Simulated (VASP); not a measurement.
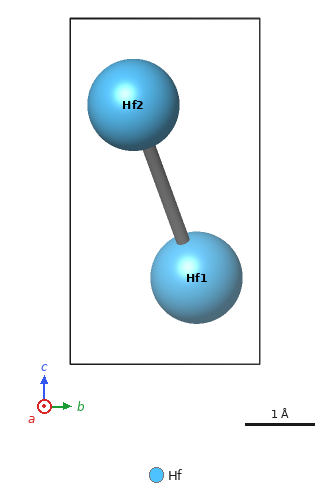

Fig. 1: The structure as given in the input (ball-and-stick view of the cell of the calculation, along the a axis; atoms are numbered from 1 in the order of the input). An atom can appear more than once, as a periodic image. Near neighbours in the periodic cell (some may lie outside the picture): Hf has 12 Hf at 3.13 to 3.20 Å.

Geometry relaxation, with input and output: Hf (part 1 of 3)

- system: Hf (2 atoms in the cell)
- method: Kohn-Sham DFT of a periodic cell, PBE, VASP PAW PBE potentials, recommended, no spin polarisation (VASP 6.6.1)

The structure derives from an entry of the Crystallography Open Database.

OSZICAR
```
N       E                     dE             d eps       ncg     rms          rms(c)
DAV:   1     0.556013739213E+02    0.55601E+02   -0.13621E+04  3780   0.170E+03
DAV:   2    -0.181920128366E+02   -0.73793E+02   -0.72620E+02  4680   0.310E+02
DAV:   3    -0.205470448181E+02   -0.23550E+01   -0.22827E+01  5160   0.338E+01
DAV:   4    -0.205697362662E+02   -0.22691E-01   -0.22669E-01  4280   0.404E+00
DAV:   5    -0.205700838980E+02   -0.34763E-03   -0.34761E-03  5270   0.405E-01    0.651E+01
DAV:   6    -0.200466996435E+02    0.52338E+00   -0.50544E-01  3978   0.550E+00    0.385E+01
DAV:   7    -0.198644615649E+02    0.18224E+00   -0.85093E-01  4038   0.684E+00    0.191E+00
DAV:   8    -0.198546193849E+02    0.98422E-02   -0.55780E-02  4152   0.182E+00    0.198E-01
DAV:   9    -0.198547314844E+02   -0.11210E-03   -0.11893E-03  5250   0.276E-01    0.208E-01
DAV:  10    -0.198547194278E+02    0.12057E-04   -0.59461E-05  4238   0.626E-02    0.296E-01
DAV:  11    -0.198547219090E+02   -0.24812E-05   -0.89197E-06  4824   0.263E-02    0.919E-03
DAV:  12    -0.198547220339E+02   -0.12484E-06   -0.54673E-07  4782   0.575E-03    0.755E-03
DAV:  13    -0.198547219071E+02    0.12677E-06   -0.15068E-08  3006   0.114E-03    0.340E-03
DAV:  14    -0.198547218210E+02    0.86108E-07   -0.30559E-09  2724   0.550E-04
   1 F= -.19854722E+02 E0= -.19851115E+02  d E =-.198547E+02
       N       E                     dE             d eps       ncg     rms          rms(c)
DAV:   1    -0.198584929266E+02   -0.37710E-02   -0.99282E-02  3792   0.275E+00    0.769E-01
DAV:   2    -0.198556544886E+02    0.28384E-02   -0.57955E-03  3924   0.638E-01    0.197E-01
DAV:   3    -0.198548015847E+02    0.85290E-03   -0.16143E-03  4032   0.305E-01    0.908E-02
DAV:   4    -0.198546861714E+02    0.11541E-03   -0.27322E-04  4632   0.129E-01    0.709E-02
DAV:   5    -0.198546759904E+02    0.10181E-04   -0.20232E-05  4782   0.288E-02    0.142E-02
DAV:   6    -0.198546757008E+02    0.28962E-06   -0.61190E-07  4960   0.541E-03    0.567E-03
DAV:   7    -0.198546757493E+02   -0.48494E-07   -0.22490E-08  2598   0.118E-03
   2 F= -.19854676E+02 E0= -.19851073E+02  d E =0.460717E-04
       N       E                     dE             d eps       ncg     rms          rms(c)
DAV:   1    -0.198559612705E+02   -0.12856E-02   -0.28489E-02  3792   0.147E+00    0.408E-01
DAV:   2    -0.198551484486E+02    0.81282E-03   -0.16504E-03  3882   0.341E-01    0.106E-01
DAV:   3    -0.198549029585E+02    0.24549E-03   -0.46862E-04  4014   0.165E-01    0.493E-02
DAV:   4    -0.198548718322E+02    0.31126E-04   -0.76474E-05  4614   0.687E-02    0.388E-02
DAV:   5    -0.198548720776E+02   -0.24547E-06   -0.58435E-06  4782   0.155E-02    0.767E-03
DAV:   6    -0.198548723683E+02   -0.29066E-06   -0.17210E-07  4182   0.288E-03    0.298E-03
DAV:   7    -0.198548723132E+02    0.55149E-07   -0.75195E-09  2382   0.695E-04
   3 F= -.19854872E+02 E0= -.19851268E+02  d E =-.150492E-03
       N       E                     dE             d eps       ncg     rms          rms(c)
DAV:   1    -0.198548726911E+02   -0.32284E-06   -0.85731E-06  3888   0.256E-02    0.673E-03
DAV:   2    -0.198548724255E+02    0.26560E-06   -0.49943E-07  3924   0.593E-03    0.186E-03
DAV:   3    -0.198548723530E+02    0.72581E-07   -0.12655E-07  2136   0.285E-03
   4 F= -.19854872E+02 E0= -.19851268E+02  d E =-.150532E-03
       N       E                     dE             d eps       ncg     rms          rms(c)
DAV:   1    -0.198550883934E+02   -0.21597E-03   -0.68511E-03  3792   0.722E-01    0.202E-01
DAV:   2    -0.198548908626E+02    0.19753E-03   -0.39953E-04  3894   0.168E-01    0.517E-02
DAV:   3    -0.198548315616E+02    0.59301E-04   -0.11269E-04  4044   0.807E-02    0.242E-02
DAV:   4    -0.198548232954E+02    0.82662E-05   -0.18705E-05  4596   0.339E-02    0.190E-02
DAV:   5    -0.198548218129E+02    0.14825E-05   -0.14185E-06  4776   0.761E-03    0.374E-03
DAV:   6    -0.198548217053E+02    0.10759E-06   -0.34912E-08  2508   0.142E-03    0.130E-03
DAV:   7    -0.198548217346E+02   -0.29324E-07   -0.65616E-09  2196   0.669E-04
   5 F= -.19854822E+02 E0= -.19851218E+02  d E =-.999136E-04
       N       E                     dE             d eps       ncg     rms          rms(c)
DAV:   1    -0.198551153935E+02   -0.29369E-03   -0.63942E-03  3792   0.698E-01    0.194E-01
DAV:   2    -0.198549332986E+02    0.18209E-03   -0.37101E-04  3858   0.162E-01    0.500E-02
DAV:   3    -0.198548782245E+02    0.55074E-04   -0.10496E-04  4026   0.780E-02    0.233E-02
DAV:   4    -0.198548714391E+02    0.67855E-05   -0.17235E-05  4590   0.326E-02    0.183E-02
DAV:   5    -0.198548720196E+02   -0.58053E-06   -0.13108E-06  4764   0.732E-03    0.363E-03
DAV:   6    -0.198548721454E+02   -0.12574E-06   -0.32674E-08  2508   0.137E-03    0.125E-03
DAV:   7    -0.198548721146E+02    0.30710E-07   -0.61301E-09  2184   0.646E-04
   6 F= -.19854872E+02 E0= -.19851268E+02  d E =-.150294E-03
       N       E                     dE             d eps       ncg     rms          rms(c)
DAV:   1    -0.198549118732E+02   -0.39728E-04   -0.20834E-03  3792   0.380E-01    0.413E-02
DAV:   2    -0.198548890415E+02    0.22832E-04   -0.33134E-05  4962   0.458E-02    0.174E-02
DAV:   3    -0.198548820538E+02    0.69877E-05   -0.82885E-06  4992   0.205E-02    0.151E-02
DAV:   4    -0.198548811614E+02    0.89237E-06   -0.24556E-06  5314   0.114E-02    0.706E-03
DAV:   5    -0.198548812336E+02   -0.72160E-07   -0.12746E-07  2316   0.288E-03
   7 F= -.19854881E+02 E0= -.19851280E+02  d E =-.911892E-05
       N       E                     dE             d eps       ncg     rms          rms(c)
DAV:   1    -0.198548838214E+02   -0.26599E-05   -0.14945E-04  3852   0.102E-01    0.110E-02
DAV:   2    -0.198548821720E+02    0.16493E-05   -0.23701E-06  5004   0.122E-02    0.467E-03
DAV:   3    -0.198548816904E+02    0.48158E-06   -0.58589E-07  4840   0.544E-03    0.405E-03
DAV:   4    -0.198548816486E+02    0.41784E-07   -0.15366E-07  2506   0.304E-03
   8 F= -.19854882E+02 E0= -.19851281E+02  d E =-.953400E-05
```

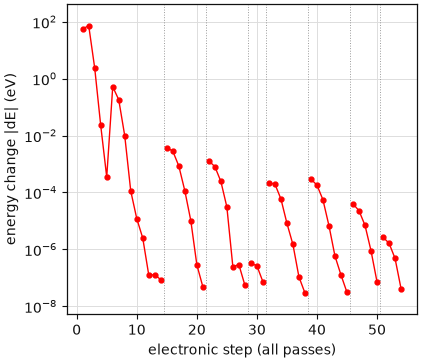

Fig. 2: Convergence of the self-consistent field: energy change |dE| against the electronic step. Each stretch between dotted lines is the SCF of one geometry step of a relaxation. The 8 ionic steps take 3 to 14 electronic steps each. The density is held fixed in the first few steps, and dE rises again when its update begins.

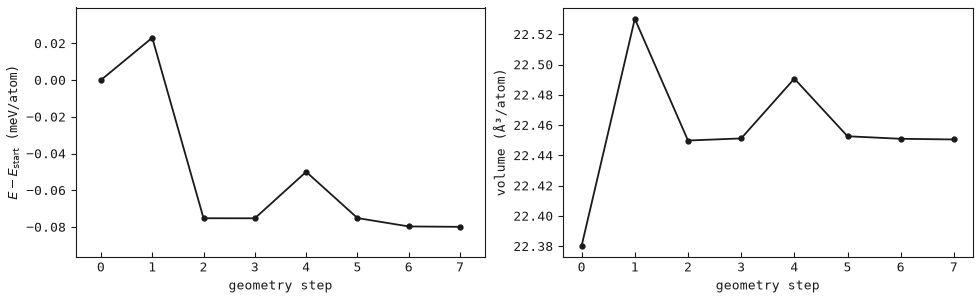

Fig. 3: Progress of the relaxation, step by step (steps are counted from 0). After 7 geometry steps the energy has fallen by 0.1 meV per atom. All forces vanish by symmetry, so only the cell relaxes. No atom moves by more than 0.005 Å relative to the cell. 

Parts of OUTCAR
```
PREC = Accurate
   ENCUT = 700
   EDIFF = 1E-7
   ISMEAR = 0
   LREAL = False
   LASPH = True
   NELM = 100
   ISIF = 3
   GGA = PE
   IBRION = 2
   NSW = 80
   EDIFFG = -0.002

 ion  position               nearest neighbor table
   1  0.333  0.667  0.250-   2 3.13   2 3.13   2 3.13   2 3.13   2 3.13   2 3.13
   2  0.667  0.333  0.750-   1 3.13   1 3.13   1 3.13   1 3.13   1 3.13   1 3.13

  LATTYP: Found a hexagonal cell.
 ALAT       =     3.1967000000
 C/A-ratio  =     1.5821941377

  Lattice vectors:

 A1 = (   3.1967000000,   0.0000000000,   0.0000000000)
 A2 = (  -1.5983500000,   2.7684234100,   0.0000000000)
 A3 = (   0.0000000000,   0.0000000000,   5.0578000000)

Analysis of symmetry for initial positions (statically):
=====================================================================
 Subroutine PRICEL returns:
 Original cell was already a primitive cell.

 Routine SETGRP: Setting up the symmetry group for a
 hexagonal supercell.

 Subroutine GETGRP returns: Found 24 space group operations
 (whereof 12 operations were pure point group operations)
 out of a pool of 24 trial point group operations.

The static configuration has the point symmetry D_3d.
 The point group associated with its full space group is D_6h.

Analysis of symmetry for dynamics (positions and initial velocities):
=====================================================================
 Subroutine PRICEL returns:
 Original cell was already a primitive cell.

 Routine SETGRP: Setting up the symmetry group for a
 hexagonal supercell.

 Subroutine GETGRP returns: Found 24 space group operations
 (whereof 12 operations were pure point group operations)
 out of a pool of 24 trial point group operations.

The dynamic configuration has the point symmetry D_3d.
 The point group associated with its full space group is D_6h.

 Subroutine INISYM returns: Found 24 space group operations
 (whereof 12 operations are pure point group operations),
 and found     1 'primitive' translations

----------------------------------------------------------------------------------------

                                     Primitive cell

  volume of cell :      44.7606

  direct lattice vectors                    reciprocal lattice vectors
     3.196700000  0.000000000  0.000000000     0.312822598  0.180608211  0.000000000
    -1.598350000  2.768423410  0.000000000     0.000000000  0.361216422  0.000000000
     0.000000000  0.000000000  5.057800000     0.000000000  0.000000000  0.197714421

  length of vectors
     3.196700000  3.196700001  5.057800000     0.361216423  0.361216422  0.197714421

  position of ions in fractional coordinates (direct lattice)
     0.333333330  0.666666670  0.250000000
     0.666666670  0.333333330  0.750000000

  ion indices of the primitive-cell ions
   primitive index   ion index
                 1           1
                 2           2

----------------------------------------------------------------------------------------

 KPOINTS: Automatic mesh

Automatic generation of k-mesh.
 Grid dimensions read from file:
 generate k-points for:   15   15    8

 Generating k-lattice:

  Cartesian coordinates                     Fractional coordinates (reciprocal lattice)
     0.020854840  0.012040547  0.000000000     0.066666667 -0.000000000  0.000000000
     0.000000000  0.024081095  0.000000000     0.000000000  0.066666667  0.000000000
     0.000000000  0.000000000  0.024714303     0.000000000  0.000000000  0.125000000

  Length of vectors
     0.024081095  0.024081095  0.024714303

  Shift w.r.t. Gamma in fractional coordinates (k-lattice)
     0.000000000  0.000000000  0.000000000

 Subroutine IBZKPT returns following result:
 ===========================================

 Found    135 irreducible k-points:

 Following reciprocal coordinates:
            Coordinates               Weight
  0.000000  0.000000  0.000000      1.000000
  0.066667 -0.000000  0.000000      6.000000
  0.133333 -0.000000  0.000000      6.000000
  0.200000 -0.000000  0.000000      6.000000
  0.266667 -0.000000  0.000000      6.000000
  0.333333 -0.000000  0.000000      6.000000
  0.400000  0.000000  0.000000      6.000000
  0.466667 -0.000000  0.000000      6.000000
  0.066667  0.066667  0.000000      6.000000
  0.133333  0.066667  0.000000     12.000000
  0.200000  0.066667  0.000000     12.000000
  0.266667  0.066667  0.000000     12.000000
  0.333333  0.066667  0.000000     12.000000
  0.400000  0.066667  0.000000     12.000000
  0.466667  0.066667  0.000000      6.000000
  0.133333  0.133333  0.000000      6.000000
  0.200000  0.133333  0.000000     12.000000
  0.266667  0.133333  0.000000     12.000000
  0.333333  0.133333  0.000000     12.000000
  0.400000  0.133333  0.000000     12.000000
  0.200000  0.200000  0.000000      6.000000
  0.266667  0.200000  0.000000     12.000000
  0.333333  0.200000  0.000000     12.000000
  0.400000  0.200000  0.000000      6.000000
 [... further k-points ...]
   k-points           NKPTS =    135   k-points in BZ     NKDIM =    135   number of bands    NBANDS=     14
   number of dos      NEDOS =    301   number of ions     NIONS =      2
   total plane-waves  NPLWV =  37632
   dimension x,y,z NGX =    28 NGY =   28 NGZ =   48
   dimension x,y,z NGXF=    56 NGYF=   56 NGZF=   96
   ions per type =               2
   NGX,Y,Z   is equivalent  to a cutoff of  14.56, 14.56, 15.78 a.u.
   NGXF,Y,Z  is equivalent  to a cutoff of  29.12, 29.12, 31.55 a.u.
 SYSTEM =  unknown system
   PREC   = accura    normal or accurate (medium, high low for compatibility)
   ISTART =      0    job   : 0-new  1-cont  2-samecut
   ICHARG =      2    charge: 1-file 2-atom 10-const
   ISPIN  =      1    spin polarized calculation?
   LNONCOLLINEAR =      F non collinear calculations
   LSORBIT =      F    spin-orbit coupling
   LASPH  =      T    aspherical Exc in radial PAW
   ENCUT  =  700.0 eV  51.45 Ry    7.17 a.u.   6.90  6.90 10.91*2*pi/ulx,y,z
   NELM   =    100;   NELMIN=  2; NELMDL= -5     # of ELM steps
   EDIFF  = 0.1E-06   stopping-criterion for ELM
   LREAL  =      F    real-space projection
   EDIFFG = -.2E-02   stopping-criterion for IOM
   NSW    =     80    number of steps for IOM
   IBRION =      2    ionic relax: 0-MD 1-quasi-New 2-CG
   NFREE  =      1    steps in history (QN), initial steepest desc. (CG)
   ISIF   =      3    stress and relaxation
   ISYM   =      2    0-nonsym 1-usesym 2-fastsym
   POTIM  = 0.5000    time-step for ionic-motion
   TEBEG  =    0.0;   TEEND  =   0.0 temperature during run
   PSTRESS=    0.0 pullay stress
   NELECT =      20.0000    total number of electrons
   NUPDOWN=      -1.0000    fix difference up-down
   EMIN   =  10.00;   EMAX   =-10.00  energy-range for DOS
   EFERMI =   0.00;   METHOD = LEGACY
   ISMEAR =     0;   SIGMA  =   0.10  broadening in eV -4-tet -1-fermi 0-gaus
   EFERMI_NEDOS =   21; number of points for ismear=-14 and -15
   IALGO  =     38    algorithm
   IMIX   =      4    mixing-type and parameters
     AMIX     =   0.40;   BMIX     =  1.00
     AMIX_MAG =   1.60;   BMIX_MAG =  1.00
  volume/ion in A,a.u.               =      22.38       151.03
  Fermi-wavevector in a.u.,A,eV,Ry     =   1.251563  2.365112 21.312311  1.566411
  Thomas-Fermi vector in A             =   2.385505
   LORBIT       =      0    0 simple, 1 ext, 2 COOP (PROOUT), +10 PAW based schemes
   GGA     = PE    functional components
   LHFCALC =     F    Hartree Fock is set to
   AEXX    =    0.0000 exact exchange contribution
   IVDW    =     0    specifies the selected vdW correction
   LEPSILON=     F    determine dielectric tensor
   LRPA    =     F    only Hartree local field effects (RPA)
 conjugate gradient relaxation of ions
 non-spin polarized calculation
 Gauss-broadening in eV      SIGMA  =   0.10
  energy-cutoff  :      700.00
  volume of cell :       44.76
 maximum number of plane-waves:      1901
 NGX is ok and might be reduce to    28
   NGX = 13   NGY = 13   NGZ = 21

--------------------------------------- Ionic step        1  -------------------------------------------

 number of electron      20.0000002 magnetization

 Free energy of the ion-electron system (eV)
  ---------------------------------------------------
  ext. energy  EPLUGINS =         0.00000000
  ---------------------------------------------------
  free energy    TOTEN  =       -19.85472182 eV

  energy without entropy =      -19.84750893  energy(sigma->0) =      -19.85111538

------------------------ aborting loop because EDIFF is reached ----------------------------------------

  FORCE on cell =-STRESS in cart. coord.  units (eV):
  Direction    XX          YY          ZZ          XY          YZ          ZX
  --------------------------------------------------------------------------------------
  -------------------------------------------------------------------------------------
  Total        0.1081599      0.1081599      0.0606762      0.0000000      0.0000000     -0.0000000
  in kB        3.8715143      3.8715143      2.1718648      0.0000000      0.0000000     -0.0000000
  external PRESSURE =       3.3049645 kB  Pullay stress =       0.0000000 kB

 VOLUME and BASIS-vectors are now :
 -----------------------------------------------------------------------------
  energy-cutoff  :      700.00
  volume of cell :       44.76
      direct lattice vectors                 reciprocal lattice vectors
     3.196700000  0.000000000  0.000000000     0.312822598  0.180608211  0.000000000
    -1.598350000  2.768423410  0.000000000     0.000000000  0.361216422  0.000000000
     0.000000000  0.000000000  5.057800000     0.000000000  0.000000000  0.197714421

 POSITION                                       TOTAL-FORCE (eV/Angst)
 -----------------------------------------------------------------------------------
     -0.00000      1.84562      1.26445        -0.000000      0.000000      0.000000
      1.59835      0.92281      3.79335         0.000000      0.000000      0.000000
 -----------------------------------------------------------------------------------
    total drift:                               -0.000002      0.000001     -0.000000

  FREE ENERGIE OF THE ION-ELECTRON SYSTEM (eV)
  ---------------------------------------------------
  free  energy   TOTEN  =       -19.8547218210 eV

  energy  without entropy=      -19.8475089293  energy(sigma->0) =      -19.85111538

--------------------------------------- Ionic step        2  -------------------------------------------

 number of electron      20.0000001 magnetization

------------------------ aborting loop because EDIFF is reached ----------------------------------------

  FORCE on cell =-STRESS in cart. coord.  units (eV):
  Direction    XX          YY          ZZ          XY          YZ          ZX
  --------------------------------------------------------------------------------------
  -------------------------------------------------------------------------------------
  Total       -0.1067707     -0.1067707     -0.1192125      0.0000000      0.0000000      0.0000000
  in kB       -3.7963669     -3.7963669     -4.2387524      0.0000000      0.0000000      0.0000000
  external PRESSURE =      -3.9438287 kB  Pullay stress =       0.0000000 kB

 VOLUME and BASIS-vectors are now :
```

Run time: the PBE cell relaxation behind this (2 atoms in its input) took 2.7 min of wall time on one MPI rank of Intel Xeon 6975P-C (Granite Rapids). The command was `mpirun -np 1 vasp_std > vasp.out`. The host was shared with other jobs.
